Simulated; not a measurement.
**C$_{4}$H$_{14}$CuO$_{2}$S$_{2}$ (charge +2): single-point calculation**

The run: single-point calculation of C$_{4}$H$_{14}$CuO$_{2}$S$_{2}$, charge +2, multiplicity 6. Method and program: UKS r2SCAN50/def2-SVPD.

Some settings of this run were made unusual or wrong on purpose. The geometry comes from this level: PBE-D4/def2-SVP.

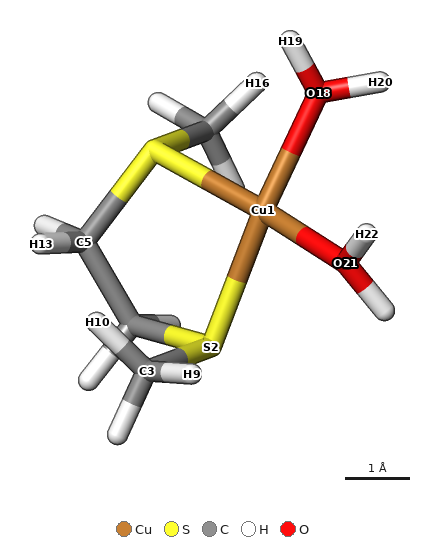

Fig. 1: The structure as given in the input (stick view, seen at a tilt; atoms are numbered from 1 in the order of the input). Sticks mark near contacts.

The input
```yaml
crystal:
  periodic: [false, false, false]
  atoms:
    - {symbol: Cu, position_ang: [-0.916982, -0.808633, -0.025452]}
    - {symbol: S, position_ang: [1.416447, -0.963953, 0.032723]}
    - {symbol: C, position_ang: [1.835884, -1.199106, -1.723149]}
    - {symbol: C, position_ang: [1.918089, 0.772465, 0.384623]}
    - {symbol: C, position_ang: [1.036178, 1.804321, -0.293660]}
    - {symbol: S, position_ang: [-0.762991, 1.524319, -0.018928]}
    - {symbol: C, position_ang: [-1.009721, 1.929035, 1.738870]}
    - {symbol: H, position_ang: [2.940984, -1.257922, -1.799097]}
    - {symbol: H, position_ang: [1.398472, -2.171870, -2.018133]}
    - {symbol: H, position_ang: [1.445950, -0.388970, -2.367865]}
    - {symbol: H, position_ang: [2.980591, 0.875938, 0.075968]}
    - {symbol: H, position_ang: [1.898307, 0.844193, 1.491431]}
    - {symbol: H, position_ang: [1.147030, 1.811476, -1.397378]}
    - {symbol: H, position_ang: [1.265649, 2.833269, 0.057762]}
    - {symbol: H, position_ang: [-0.282001, 1.422285, 2.400412]}
    - {symbol: H, position_ang: [-2.041475, 1.615101, 1.986638]}
    - {symbol: H, position_ang: [-0.928866, 3.030317, 1.843867]}
    - {symbol: O, position_ang: [-2.941580, -0.658535, 0.221159]}
    - {symbol: H, position_ang: [-3.551381, -0.124195, -0.328735]}
    - {symbol: H, position_ang: [-3.498831, -1.284950, 0.727625]}
    - {symbol: O, position_ang: [-1.025257, -2.821949, -0.342952]}
    - {symbol: H, position_ang: [-1.745169, -3.268997, -0.834453]}
    - {symbol: H, position_ang: [-0.579318, -3.513648, 0.188725]}
basis:
  gaussian: {orbitals: def2-SVPD, fitting: {mean_field: def2-universal-jkfit}}
total_charge: 2
magnetization: {spin_polarized: true, initial_magnetization: 5}
hamiltonian: {xc: {name: r2SCAN50}}
scf: {lower_state_search: off}
```

Machine: 4 threads of Intel Xeon, 149 GiB of memory available, shared host.

Run as:
```bash
dft run in.yaml --threads 4 --pin off --events-out ev --progress --plain --max-ram 9574MiB
```

Output
```
Functional definition: r2SCAN50
  name "r2SCAN50"
  cite "Bursch, Neugebauer, Ehlert & Grimme, J. Chem. Phys. 156, 134105 (2022) doi:10.1063/5.0086040"
  cite "Furness, Kaplan, Ning, Perdew & Sun, J. Phys. Chem. Lett. 11, 8208 (2020) doi:10.1021/acs.jpclett.0c02405"
  cite "Furness, Kaplan, Ning, Perdew & Sun, J. Phys. Chem. Lett. 11, 9248 (2020) doi:10.1021/acs.jpclett.0c03077"
  parent r2scan
  parameter a = 0.5
  parameter k0 = 0.174
  parameter k1 = 0.065
  parameter a1 = 4.9479
  exchange = (1 - a)*r2scan_x(k0 = k0, k1 = k1, a1 = a1) + a*exact_x
  correlation = r2scan_c
these checks for a lower state are left out or cut short: stability, starts, cluster_reference, orbital_swaps, neighbouring_geometries, increment
1226 factors; integrals over basis functions are off by at most 2.4e-1 eV
mean field evaluation 1: about -74689.8306 eV, gradient 9.2e1 eV
mean field evaluation 2: about -73602.9918 eV, gradient 3.1e2 eV
mean field evaluation 4: about -74708.7093 eV, gradient 5.8e1 eV
mean field evaluation 8: about -74725.0386 eV, gradient 1.0e1 eV
mean field evaluation 16: about -74725.6887 eV, gradient 2.1e-1 eV
mean field evaluation 32: about -74726.0637 eV, gradient 2.1e-3 eV
mean field -74726.06373100 eV, -2746.1321909689 hartree, gradient 3.3e-6 eV, S^2 8.769406; 0 other end points of the search recorded, 0 dependent functions left out
reference -74726.06376028 eV, -2746.1321920452 hartree; 59, 54 occupied and 267, 272 virtual orbitals, 1226 factors
Total energy: -74726.06376028 eV, -2746.1321920452 hartree
Checks for a lower state left out: stability, starts, cluster_reference, orbital_swaps, neighbouring_geometries, increment
```

What the run reported

```tsv
quantity	value
outcome	converged
total energy	−74726.0638 eV
⟨S²⟩	8.769
wall time	61 s (CPU time 3.9 min)
peak memory	1.6 GiB
```

What went wrong

A setting was made wrong on purpose: spin. The program still converged, but the numbers can't be taken as results for the intended system. A multiply charged ion in the gas phase: its levels are not those in solution or in a crystal.
